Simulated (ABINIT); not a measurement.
## TiO2 (Rutile): making up for missing bands

Can a closure trick stand in for empty bands in GW on TiO2 (Rutile)?

Program: ABINIT 10.8.3. Level of theory: LDA and many-body steps on it, plane waves. Results are calculated unless marked as measured.

### 1. Set-up

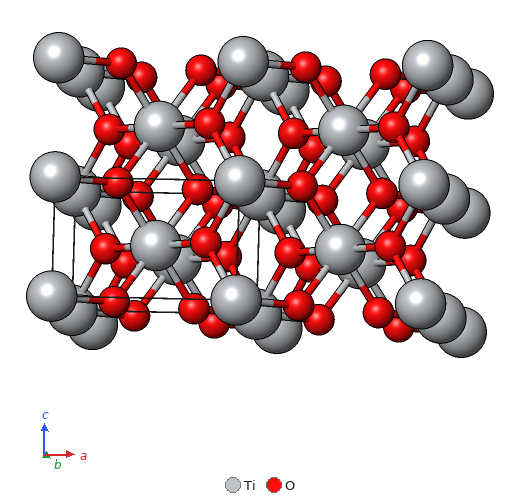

Start, viewed slightly off an axis; titanium light grey, oxygen red. 2×2×2 cells are drawn. Some periodic images of atoms are drawn too.

The cell and positions come from the Crystallography Open Database and are kept as given unless a step says otherwise.

### 2. Empty states on the mesh, 4×4×4 mesh, 218 bands

This step: ABINIT 10.8.3; DFT, LDA, plane waves, norm-conserving pseudopotentials.

The sums over transitions need many empty states on a uniform mesh; this step solves for them.

Contents of run.abi:

```
acell 3*1.0 Angstrom
rprim 
  4.592200000000 0.000000000000 0.000000000000
  0.000000000000 4.592200000000 0.000000000000
  0.000000000000 0.000000000000 2.957400000000
ntypat 2
znucl 22 8
natom 6
typat 1 1 2 2 2 2
xred 
  0.000000000000 0.000000000000 0.000000000000
  0.500000000000 0.500000000000 0.500000000000
  0.304960000000 0.304960000000 0.000000000000
  0.195040000000 0.804960000000 0.500000000000
  0.695040000000 0.695040000000 0.000000000000
  0.804960000000 0.195040000000 0.500000000000
pp_dirpath "pseudos"
pseudos "Ti.upf, O.upf"
ecut 38
ngkpt 4 4 4
nshiftk 1
shiftk 0 0 0
kptopt 1
chksymbreak 0
irdden 1
istwfk *1
nband 218
prtvol 0
optdriver 6
gwr_task "HDIAGO"
paral_kgb 0
occopt 1
indata_prefix "in"
outdata_prefix "out"
tmpdata_prefix "tmp"
```

Run with:

```bash
> OMP_NUM_THREADS=1 mpirun -n 16 abinit run.abi > log
```

Log:

```text
.Version 10.8.3 of ABINIT. v10.8.2 released Aug 2026.

 Symmetries : space group P4_2/m n m (#136); Bravais tP (primitive tetrag.)
[... echo of the input left out ...]
== DATASET  1 ==================================================================
-   mpi_nproc: 16, omp_nthreads: 1 (-1 if OMP is not activated)

--- !DatasetInfo
iteration_state: {dtset: 1, }
dimensions: {natom: 6, nkpt: 18, mband: 218, nsppol: 1, nspinor: 1, nspden: 1, mpw: 4748, }
cutoff_energies: {ecut:  38.0, pawecutdg:  -1.0, }
[...]
Direct band gap semiconductor
 Fundamental gap:     1.836 (eV)
   VBM:     5.252 (eV) at k: [ 0.0000E+00,  0.0000E+00,  0.0000E+00]
   CBM:     7.087 (eV) at k: [ 0.0000E+00,  0.0000E+00,  0.0000E+00]
 Direct gap:         1.836 (eV) at k: [ 0.0000E+00,  0.0000E+00,  0.0000E+00]

== END DATASET(S) ==============================================================
================================================================================

 -outvars: echo values of variables after computation  --------
           etotal      0.0000000000E+00
            nband         218
             nkpt          18
          spgroup         136
 [... the other variables as echoed above ...]

 Calculation completed.
```

Run time: 5.7 min. Hardware: 16 MPI ranks of Arm Neoverse N1, shared host; peak memory 20 GiB; 82 min of CPU time.

Numbers from this step:

| Item | Value |
| --- | --- |
| gap | 1.836 eV |
| k of the valence top | 0, 0, 0 |
| k of the conduction bottom | 0, 0, 0 |
| least direct gap | 1.836 eV |
| k points computed | 18 |
| lowest point of the top converged band, above the valence top | 107.4225 eV |

On this mesh the gap is 1.836 eV.

The density comes from a self-consistent run that is not shown.

### 3. Screening, 4×4×4 mesh, 210 bands, screening to 190.5 eV

The RPA dielectric matrix is built and inverted for each q.

This step: RPA screening on LDA, plane waves, norm-conserving pseudopotentials.

run.abi: that of step 2 with these lines changed.

```diff
@@ -24,10 +24,11 @@
 chksymbreak 0
-irdden 1
 istwfk *1
-nband 218
-prtvol 0
-optdriver 6
-gwr_task "HDIAGO"
-paral_kgb 0
 occopt 1
+irdwfk 1
+optdriver 3
+nband 210
+ecuteps 7
+inclvkb 2
+awtr 1
+symchi 1
 indata_prefix "in"
```

Log:

```text
.Version 10.8.3 of ABINIT. v10.8.2 released Aug 2026.

 Symmetries : space group P4_2/m n m (#136); Bravais tP (primitive tetrag.)
[... echo of the input left out ...]
== DATASET  1 ==================================================================
-   mpi_nproc: 16, omp_nthreads: 1 (-1 if OMP is not activated)

--- !DatasetInfo
iteration_state: {dtset: 1, }
dimensions: {natom: 6, nkpt: 18, mband: 210, nsppol: 1, nspinor: 1, nspden: 1, mpw: 4748, }
cutoff_energies: {ecut:  38.0, pawecutdg:  -1.0, }
electrons: {nelect:   4.80000000E+01, charge:   0.00000000E+00, occopt:   1.00000000E+00, tsmear:   1.00000000E-02, }

 SCREENING: Calculation of the susceptibility and dielectric matrices

 Based on a program developped by R.W. Godby, V. Olevano, G. Onida, and L. Reining.
 Incorporated in ABINIT by V. Olevano, G.-M. Rignanese, and M. Torrent.
.Using double precision arithmetic ; gwpc =  8

[... cell and pseudopotentials left out ...]
--------------------------------------------------------------------------------

 ==== K-mesh for the wavefunctions ====
 Number of points in the irreducible wedge :    18
[... list of points left out ...]
 Together with 16 symmetry operations and time-reversal symmetry
 yields    64 points in the full Brillouin Zone.

 ==== Q-mesh for the screening function ====
 Number of points in the irreducible wedge :    18
[... list of points left out ...]
 Together with 16 symmetry operations and time-reversal symmetry
 yields    64 points in the full Brillouin Zone.

 setmesh: FFT mesh size selected  =    36x   36x   24
          total number of points  =        31104

 vcoul_init : cutoff-mode = AUXILIARY_FUNCTION
 q-points for optical limit:   1
     1)      0.000010    0.000020    0.000030

- screening: taking advantage of time-reversal symmetry
- Maximum band index for partially occupied states nbvw = 24
- Remaining bands to be divided among processors   nbcw = 186
- Number of bands treated by each node ~11

 Number of electrons calculated from density =   48.0000; Expected =   48.0000
 average of density, n =  0.114049
 r_s =    1.2792
 omega_plasma =   32.5763 [eV]

 calculating chi0 at frequencies [eV] :
  1    0.000000E+00    0.000000E+00
  2    0.000000E+00    3.257632E+01

--------------------------------------------------------------------------------
  q-point number  1        q = ( 0.000000, 0.000000, 0.000000) [r.l.u.]
--------------------------------------------------------------------------------
[... chi0 elements left out ...]
 For q-point:  0.000010 0.000020 0.000030
  dielectric constant =   8.8975
  dielectric constant without local fields =   9.3509

  Average fulfillment of the sum rule on Im[epsilon] for q-point    1 :     71.86  [%]
[... wings left out ...]
  q-point number  2        q = ( 0.250000, 0.000000, 0.000000) [r.l.u.]
--------------------------------------------------------------------------------
[... chi0 elements left out ...]
  Average fulfillment of the sum rule on Im[epsilon] for q-point    2 :     80.05  [%]

 [... 16 further q-points ...]
```

Wall time 9.5 min (16 MPI ranks); peak memory 7.4 GiB; 2.4 h of CPU time.

This step gave:

```yaml
eps_infinity_with_local_fields_on_this_mesh_along_the_program_s_q_direction: 8.898
the_same_without_local_fields: 9.351
plasma_frequency: 32.58 eV
plane_waves_in_the_screening_matrix: 383
```

Local fields lower ε∞ by 5 %. On a Γ-centred mesh this coarse the value itself is usually too large, while a short band sum pulls it down.

### 4. 210 bands

The self-energy is evaluated for the states that the input lists, and the levels follow from it, in one-shot runs by the linearised quasiparticle equation.

This step: G0W0 on LDA, plane waves, norm-conserving pseudopotentials.

run.abi: that of step 3 with these lines changed.

```diff
@@ -27,8 +27,15 @@
 irdwfk 1
-optdriver 3
+optdriver 4
 nband 210
+gwcalctyp 0
+ecutsigx 38
+symsigma 1
+nkptgw 1
+kptgw 
+  0.0000000000 0.0000000000 0.0000000000
+bdgw 
+  22 26
 ecuteps 7
-inclvkb 2
-awtr 1
-symchi 1
+irdscr 1
+ppmodel 1
 indata_prefix "in"
```

Log:

```text
.Version 10.8.3 of ABINIT. v10.8.2 released Aug 2026.

 Symmetries : space group P4_2/m n m (#136); Bravais tP (primitive tetrag.)
[... echo of the input left out ...]
== DATASET  1 ==================================================================
-   mpi_nproc: 16, omp_nthreads: 1 (-1 if OMP is not activated)

--- !DatasetInfo
iteration_state: {dtset: 1, }
dimensions: {natom: 6, nkpt: 18, mband: 210, nsppol: 1, nspinor: 1, nspden: 1, mpw: 4748, }
cutoff_energies: {ecut:  38.0, pawecutdg:  -1.0, }
electrons: {nelect:   4.80000000E+01, charge:   0.00000000E+00, occopt:   1.00000000E+00, tsmear:   1.00000000E-02, }

 SIGMA: Calculation of the GW corrections

 Based on a program developped by R.W. Godby, V. Olevano, G. Onida, and L. Reining.
 Incorporated in ABINIT by V. Olevano, G.-M. Rignanese, and M. Torrent.
.Using double precision arithmetic ; gwpc =  8

[... cell and pseudopotentials left out ...]
--------------------------------------------------------------------------------

 ==== K-mesh for the wavefunctions ====
 Number of points in the irreducible wedge :    18
[... list of points left out ...]
 Together with 16 symmetry operations and time-reversal symmetry
 yields    64 points in the full Brillouin Zone.

 ==== Q-mesh for screening function ====
 Number of points in the irreducible wedge :    18
[... list of points left out ...]
 Together with 16 symmetry operations and time-reversal symmetry
 yields    64 points in the full Brillouin Zone.

 vcoul_init : cutoff-mode = AUXILIARY_FUNCTION
 q-points for optical limit:   1
     1)      0.000010    0.000020    0.000030
 setmesh: FFT mesh size selected  =    50x   50x   32
          total number of points  =        80000

 Number of electrons calculated from density =   48.0000; Expected =   48.0000
 average of density, n =  0.114049
 r_s =    1.2792
 omega_plasma =   32.5763 [eV]

 === KS Band Gaps ===
  >>>> For spin  1
   Minimum direct gap =   1.8359 [eV], located at k-point      :   0.0000  0.0000  0.0000
   Fundamental gap    =   1.8359 [eV], Top of valence bands at :   0.0000  0.0000  0.0000
                                       Bottom of conduction at :   0.0000  0.0000  0.0000
 SIGMA fundamental parameters:
 PLASMON POLE MODEL  1
 number of plane-waves for SigmaX                 4679
 number of plane-waves for SigmaC and W            383
 number of plane-waves for wavefunctions          4679
 number of bands                                   210
 number of independent spin polarizations            1
 number of spinorial components                      1
 number of k-points in IBZ                          18
 number of q-points in IBZ                          18
 number of symmetry operations                      16
 number of k-points in BZ                           64
 number of q-points in BZ                           64
 number of frequencies for dSigma/dE                 9
 frequency step for dSigma/dE [eV]                0.25
 number of omega for Sigma on real axis              0
 max omega for Sigma on real axis  [eV]           0.00
 zcut for avoiding poles [eV]                     0.10

 EPSILON^-1 parameters (SCR file):
 dimension of the eps^-1 matrix on file            383
 dimension of the eps^-1 matrix used               383
 number of plane-waves for wavefunctions          4679
 number of bands                                   210
 number of q-points in IBZ                          18
 number of frequencies                               2
 number of real frequencies                          1
 number of imag frequencies                          1

 matrix elements of self-energy operator (all in [eV])

 Perturbative Calculation

--- !SelfEnergy_ee
iteration_state: {dtset: 1, }
kpoint     : [   0.000,    0.000,    0.000, ]
spin       : 1
KS_gap     :    1.836
QP_gap     :    3.407
Delta_QP_KS:    1.571
data: !SigmaeeData |
     Band     E0 <VxcDFT>   SigX SigC(E0)      Z dSigC/dE  Sig(E)    E-E0       E
       22   4.794 -20.412 -25.069   4.499   0.766  -0.306 -20.533  -0.121   4.672
       23   4.794 -20.412 -25.069   4.499   0.766  -0.306 -20.533  -0.121   4.672
       24   5.252 -20.169 -24.942   4.651   0.761  -0.314 -20.262  -0.093   5.159
       25   7.087 -20.077 -12.040  -6.130   0.775  -0.290 -18.598   1.478   8.566
       26   7.371 -19.692 -12.025  -5.857   0.778  -0.285 -18.283   1.409   8.780

== END DATASET(S) ==============================================================
================================================================================

 -outvars: echo values of variables after computation  --------
           etotal      0.0000000000E+00
            nband         210
             nkpt          18
          spgroup         136
 [... the other variables as echoed above ...]

 Calculation completed.
```

Run time: 22 s. Hardware: 16 MPI ranks; peak memory 5.9 GiB.

Numbers from this step:

```
G0W0 gap on the points computed              : 3.407 eV
starting gap on the mesh                     : 1.836 eV
k of the valence top                         : 0, 0, 0
k of the conduction bottom                   : 0, 0, 0
Z at the valence top                         : 0.761
Z at the conduction bottom                   : 0.775
least direct G0W0 gap on the computed points : 3.407 eV
```

The gap on the mesh goes from 1.84 eV to 3.41 eV, a correction of +1.57 eV.

### 5. Screening, 4×4×4 mesh, 40 bands, screening to 190.5 eV

This step: RPA screening on LDA, plane waves, norm-conserving pseudopotentials.

run.abi: that of step 4 with these lines changed.

```diff
@@ -27,15 +27,8 @@
 irdwfk 1
-optdriver 4
-nband 210
-gwcalctyp 0
-ecutsigx 38
-symsigma 1
-nkptgw 1
-kptgw 
-  0.0000000000 0.0000000000 0.0000000000
-bdgw 
-  22 26
+optdriver 3
+nband 40
 ecuteps 7
-irdscr 1
-ppmodel 1
+inclvkb 2
+awtr 1
+symchi 1
 indata_prefix "in"
```

Log:

```text
.Version 10.8.3 of ABINIT. v10.8.2 released Aug 2026.

 Symmetries : space group P4_2/m n m (#136); Bravais tP (primitive tetrag.)
[... echo of the input left out ...]
== DATASET  1 ==================================================================
-   mpi_nproc: 16, omp_nthreads: 1 (-1 if OMP is not activated)

--- !DatasetInfo
iteration_state: {dtset: 1, }
dimensions: {natom: 6, nkpt: 18, mband: 40, nsppol: 1, nspinor: 1, nspden: 1, mpw: 4748, }
cutoff_energies: {ecut:  38.0, pawecutdg:  -1.0, }
electrons: {nelect:   4.80000000E+01, charge:   0.00000000E+00, occopt:   1.00000000E+00, tsmear:   1.00000000E-02, }

 SCREENING: Calculation of the susceptibility and dielectric matrices

 Based on a program developped by R.W. Godby, V. Olevano, G. Onida, and L. Reining.
 Incorporated in ABINIT by V. Olevano, G.-M. Rignanese, and M. Torrent.
.Using double precision arithmetic ; gwpc =  8

[... cell and pseudopotentials left out ...]
--------------------------------------------------------------------------------

 ==== K-mesh for the wavefunctions ====
 Number of points in the irreducible wedge :    18
[... list of points left out ...]
 Together with 16 symmetry operations and time-reversal symmetry
 yields    64 points in the full Brillouin Zone.

 ==== Q-mesh for the screening function ====
 Number of points in the irreducible wedge :    18
[... list of points left out ...]
 Together with 16 symmetry operations and time-reversal symmetry
 yields    64 points in the full Brillouin Zone.

 setmesh: FFT mesh size selected  =    36x   36x   24
          total number of points  =        31104

 vcoul_init : cutoff-mode = AUXILIARY_FUNCTION
 q-points for optical limit:   1
     1)      0.000010    0.000020    0.000030

- screening: taking advantage of time-reversal symmetry
- Maximum band index for partially occupied states nbvw = 24
- Remaining bands to be divided among processors   nbcw = 16
- Number of bands treated by each node ~1

 Number of electrons calculated from density =   48.0000; Expected =   48.0000
 average of density, n =  0.114049
 r_s =    1.2792
 omega_plasma =   32.5763 [eV]

 calculating chi0 at frequencies [eV] :
  1    0.000000E+00    0.000000E+00
  2    0.000000E+00    3.257632E+01

--------------------------------------------------------------------------------
  q-point number  1        q = ( 0.000000, 0.000000, 0.000000) [r.l.u.]
--------------------------------------------------------------------------------
[... chi0 elements left out ...]
 For q-point:  0.000010 0.000020 0.000030
  dielectric constant =   8.6294
  dielectric constant without local fields =   8.9771

  Average fulfillment of the sum rule on Im[epsilon] for q-point    1 :     18.67  [%]
[... wings left out ...]
  q-point number  2        q = ( 0.250000, 0.000000, 0.000000) [r.l.u.]
--------------------------------------------------------------------------------
[... chi0 elements left out ...]
  Average fulfillment of the sum rule on Im[epsilon] for q-point    2 :     33.42  [%]

 [... 16 further q-points ...]
```

Run time: 66 s. Hardware: 16 MPI ranks; peak memory 5.6 GiB.

Numbers from this step:

```
ε∞ with local fields, on this mesh, along the program's q direction : 8.629
the same without local fields                                       : 8.977
plasma frequency                                                    : 32.58 eV
plane waves in the screening matrix                                 : 383
```

[end of part 1 of 2]

[Paths, hosts, dates, memory and timing lines, banners, echoed tables and standing remarks are left out of the program output.]

[Logs are printed without paths, hosts, clocks, repeated set-up lines and the standing remarks that a program may print on its own settings, such as how far it seeks lower states.]

[Runs of the session that timed out or met a known fault of the program may be left out.]

[Hosts, paths, dates, database ids (printed as entryN), source tags and the programs' standing remarks are cut or masked in the printed files.]

[G0W0 gaps are taken among the corrected bands and points alone; a level outside them can change the order at an edge.]

[Where the unnamed code stands beside ABINIT at settings called matched, ABINIT's density can come from a denser mesh and the files from another edition; pairs whose starting gaps differed by over 0.03 eV were left out, so agreement reads better than it is.]
